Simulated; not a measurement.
# CH3AlClF: reading failed and doubtful runs

3 inputs were typed for CH3AlClF. Each is run as it stands; the log then has to tell whether the result can be used.

The runs use an electronic-structure code, Gaussian basis; the settings change from run to run.

## (1) The relaxed structure

The geometry comes from an earlier relaxation with PBE0-D4 in a triple-zeta def2 set; it is a stationary point, not always the lowest conformer.

7 atoms, charge 0, spin multiplicity 1.

Atoms are counted from 1 here; the program's logs count them from 0.

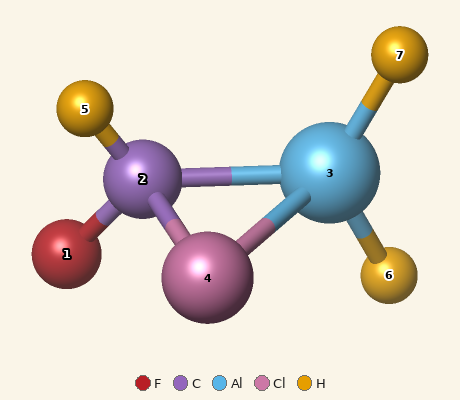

The structure; fluorine red, carbon purple, aluminium blue, chlorine pink, hydrogen amber; atoms are numbered from 1 in the order of the file.

## (2) Try 1

File in.yaml:

```yaml
crystal:
  periodic: [false, false, false]
  atoms:
    - {symbol: F, position_ang: [-2.927075, -3.266955, 0.623139]}
    - {symbol: C, position_ang: [-0.748779, -1.802514, -0.728802]}
    - {symbol: Al, position_ang: [1.484838, 1.415911, 1.190170]}
    - {symbol: Cl, position_ang: [-2.379376, 1.701973, -2.442254]}
    - {symbol: H, position_ang: [-0.072212, -3.029649, -2.677255]}
    - {symbol: H, position_ang: [0.282556, 2.539553, 4.244718]}
    - {symbol: H, position_ang: [4.494688, 2.291863, -0.310036]}
basis:
  gaussian: {orbitals: def2-TZVPD, point_charges: [{charge: 1.00, position_ang: [5.436, -0.958, -0.362]}]}
hamiltonian: {xc: {name: PBE-QIDH}}
```

Command:

```
$ dft run in.yaml --threads 2 --pin off --events-out ev --progress --plain --max-ram 4352MiB
```

Standard output:

```text
Functional definition: PBE-QIDH
  name "PBE-QIDH"
  cite "Brémond, Sancho-García, Pérez-Jiménez & Adamo, J. Chem. Phys. 141, 031101 (2014) doi:10.1063/1.4890314"
  cite "Perdew, Burke & Ernzerhof, Phys. Rev. Lett. 77, 3865 (1996) doi:10.1103/PhysRevLett.77.3865"
  parameter a = 3^(-1/3)
  parameter c = 1/3
  exchange = (1 - a)*pbe_x + a*exact_x
  correlation = (1 - c)*pbe_c + c*(mp2_os + mp2_ss)
1249 factors; integrals over basis functions are off by at most 7.9e-4 eV
mean field evaluation 1: about -22855.2084 eV, gradient 5.8e1 eV
mean field evaluation 2: about -22855.2123 eV, gradient 5.8e1 eV
mean field evaluation 4: about -22855.3477 eV, gradient 3.6e1 eV
mean field evaluation 8: about -22858.4759 eV, gradient 3.9e1 eV
mean field evaluation 16: about -22872.7534 eV, gradient 1.6e-1 eV
mean field evaluation 32: about -22872.7606 eV, gradient 2.3e-6 eV
mean field evaluation 64: about -22872.7603 eV, gradient 5.7e-2 eV
mean field evaluation 96: about -22776.9030 eV, gradient 9.3e1 eV
mean field -22872.76059217 eV, -840.5584480484 hartree, gradient 1.9e-6 eV, S^2 0.000000; 4 other end points of the search recorded, 0 dependent functions left out; unrestricted orbitals would lower it
12 core orbitals not correlated: weight in the atoms' cores, before any rotation towards them, 1.000 or more for the frozen orbitals, at most 0.000 for the correlated occupied ones
reference -22872.76062217 eV, -840.5584491509 hartree; 12, 12 occupied and 169, 169 virtual orbitals, 1249 factors
second order -32.74283041 eV of doubles, -0.00000000 eV of singles
Total energy: -22883.67489898 eV, -840.9595414254 hartree
```

Wall time 24 s (2 threads of Arm Neoverse V1, shared host); peak memory 0.44 GiB.

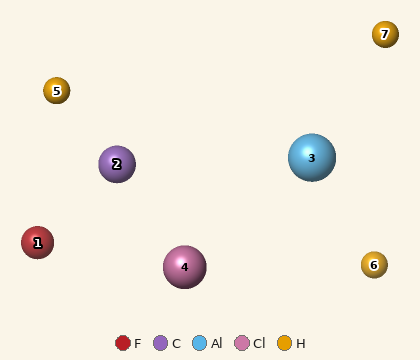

The geometry of this input.

What is wrong: The run converged, but a converged run isn't a right one. The geometry is stretched to more than twice its size. The shortest distance is 2.40 Å (C2–H5), against 1.09 Å in the relaxed molecule. Its energy is no property of the relaxed molecule. To mend it, use the relaxed coordinates, and remove the point charge.

## (3) Try 2

File in.yaml:

```yaml
crystal:
  periodic: [false, false, false]
  atoms:
    - {symbol: F, position_ang: [-1.330488, -1.484980, 0.283245]}
    - {symbol: C, position_ang: [-0.340354, -0.819325, -0.331273]}
    - {symbol: Al, position_ang: [0.674926, 0.643596, 0.540986]}
    - {symbol: Cl, position_ang: [-1.081535, 0.773624, -1.110115]}
    - {symbol: H, position_ang: [-0.032823, -1.377113, -1.216934]}
    - {symbol: H, position_ang: [0.128434, 1.154342, 1.929417]}
    - {symbol: H, position_ang: [2.043040, 1.041756, -0.140926]}
basis:
  gaussian: {orbitals: def2-TZVP, final_grid: {core_spheres: 1, valence_spheres: 1, degree: 3}}
hamiltonian: {xc: {name: PBE}}
output: {forces: true}
```

The command is unchanged.

Standard output, shortened:

```text
Functional definition: PBE
  name "PBE"
  cite "Perdew, Burke & Ernzerhof, Phys. Rev. Lett. 77, 3865 (1996) doi:10.1103/PhysRevLett.77.3865"
  parent pbe
[...]
983 factors; their error is unknown
[...]
a density is far from that of the atoms, so the factors are made again for it
1240 factors; integrals over basis functions are off by at most 6.5e-4 eV
[...]
mean field -23164.98412491 eV, -851.2974648003 hartree, gradient 1.8e-5 eV, S^2 0.000000; 0 other end points of the search recorded, 0 dependent functions left out
[...]
reference -23164.98424310 eV, -851.2974691438 hartree; 24, 24 occupied and 130, 130 virtual orbitals, 1240 factors
Total energy: -23164.98424310 eV, -851.2974691438 hartree
Atom 0 at    -1.330488    -1.484980     0.283245 Å, force    14.519015    23.773685   -13.326809 eV/Å
Atom 1 at    -0.340354    -0.819325    -0.331273 Å, force     3.125594   -13.196480    16.443450 eV/Å
Atom 2 at     0.674926     0.643596     0.540986 Å, force   -23.069728    -8.837071   -13.876616 eV/Å
Atom 3 at    -1.081535     0.773624    -1.110115 Å, force    10.643507    -1.847407    17.836339 eV/Å
Atom 4 at    -0.032823    -1.377113    -1.216934 Å, force    -5.061563    -3.575898    -3.870470 eV/Å
Atom 5 at     0.128434     1.154342     1.929417 Å, force    -1.656257     0.340078    -2.338989 eV/Å
Atom 6 at     2.043040     1.041756    -0.140926 Å, force     1.499433     3.343093    -0.866905 eV/Å
Dipole moment:     4.150889    -1.197412     3.497004 e Å
```

Run time: 7.5 s. Hardware: 2 threads of Arm Neoverse V1, shared host; peak memory 0.25 GiB.

What is wrong: The run converged, but a converged run isn't a right one. The integration grid is far too coarse. Its energy carries the error of the grid. Cure: drop final_grid and take the default grid.

## (4) Try 3

File in.yaml:

```yaml
crystal:
  periodic: [false, false, false]
  atoms:
    - {symbol: F, position_ang: [-1.330488, -1.484980, 0.283245]}
    - {symbol: C, position_ang: [-0.340354, -0.819325, -0.331273]}
    - {symbol: Al, position_ang: [0.674926, 0.643596, 0.540986]}
    - {symbol: Cl, position_ang: [-1.081535, 0.773624, -1.110115]}
    - {symbol: H, position_ang: [-0.032823, -1.377113, -1.216934]}
    - {symbol: H, position_ang: [0.128434, 1.154342, 1.929417]}
    - {symbol: H, position_ang: [2.043040, 1.041756, -0.140926]}
basis:
  gaussian: {orbitals: cc-pVTZ}
magnetization: {spin_polarized: true, initial_magnetization: 0}
hamiltonian: {xc: {name: wB97X-D}}
accuracy: high
scf: {lower_state_search: full}
```

Same command.

Standard output:

```text
Error: YAML parse error: error: line 14 column 19: hamiltonian.xc: no functional is named "wB97X-D"; the names, which are not case-sensitive, are SVWN5, SPW92, PBE, PBE0, PBEsol, revPBE, revPBE0, RPBE, rPW86-PBE, HSE06, wPBEh, LC-wPBE, HISS, HF, BLYP, B3LYP, B3LYP5, BHLYP, CAM-B3LYP, r2SCAN, r2SCANh, r2SCAN0, r2SCAN50, B97, wB97, wB97X, wB97X-V, B97M-V, wB97M-V, B2PLYP, B2GP-PLYP, PBE0-DH, PBE-QIDH
  --> <input>:14:19
   |
12 |   gaussian: {orbitals: cc-pVTZ}
13 | magnetization: {spin_polarized: true, initial_magnetization: 0}
14 | hamiltonian: {xc: {name: wB97X-D}}
   |                   ^ hamiltonian.xc: no functional is named "wB97X-D"; the names, which are not case-sensitive, are SVWN5, SPW92, PBE, PBE0, PBEsol, revPBE, revPBE0, RPBE, rPW86-PBE, HSE06, wPBEh, LC-wPBE, HISS, HF, BLYP, B3LYP, B3LYP5, BHLYP, CAM-B3LYP, r2SCAN, r2SCANh, r2SCAN0, r2SCAN50, B97, wB97, wB97X, wB97X-V, B97M-V, wB97M-V, B2PLYP, B2GP-PLYP, PBE0-DH, PBE-QIDH
15 | accuracy: high
16 | scf: {lower_state_search: full}
   |
```

It took 0.05 s on 2 threads of Arm Neoverse V1, shared host.

Diagnosis: The program refused the input. The method's name isn't one that the program takes here. Fix: name a functional that the program knows.

## (5) How the tries ended

| try | level | ended | cause | time |
| --- | --- | --- | --- | --- |
| 1 | PBE-QIDH/def2-TZVPD | converged | the geometry is stretched to more than twice its size | 24 s |
| 2 | PBE/def2-TZVP | converged | the integration grid is far too coarse | 7.5 s |
| 3 | wB97X-D/cc-pVTZ | refused | the method's name isn't one that the program takes here | 0.05 s |

In words: 2 converged, 1 refused. A refusal costs next to no computing time. The dangerous case is the input that converges on a wrong geometry, charge, spin, basis or grid: often only a look at the input shows it.
